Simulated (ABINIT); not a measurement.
# Electron bands of TlBr

TlBr (space group Pm3̄m, No. 221), a = 3.980 Å. The plot shows bands computed with PBE in ABINIT (a plane-wave cutoff of 925 eV). Dots are the computed points. Zero is the top of the valence band.

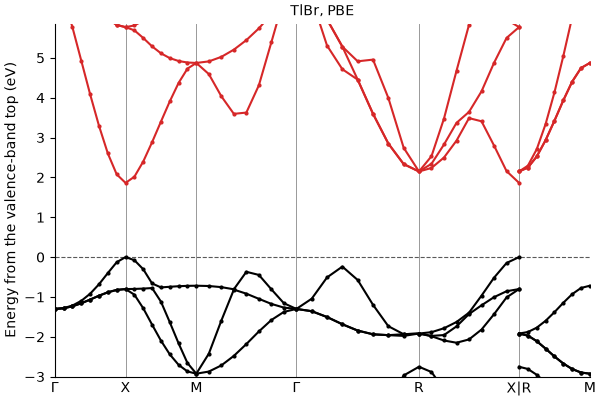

**Where on the path does the valence band peak?** At X.

**Where is the bottom of the conduction band?** At X.

**Is the gap on this path direct, and how large is it?** Direct, 1.86 eV.

PBE as a rule gives too small a gap, so the measured one is probably larger. Spin–orbit coupling is left out; with Tl in the crystal it would split and shift some of these bands, gaps included.

Measured cost of this study's runs, whether or not they are used above (ABINIT, PBE, TlBr, 2 atoms, cutoff 34 Ha), all on 4 MPI ranks of Intel Xeon Platinum 8488C (Sapphire Rapids), shared host:

| run | k-mesh | wall time |
| --- | --- | --- |
| SCF | 6×6×6 | 19 s |
| bands | – | 24 s |

Each time is that of one step. Some steps read the files of earlier runs, which need not all be listed here.
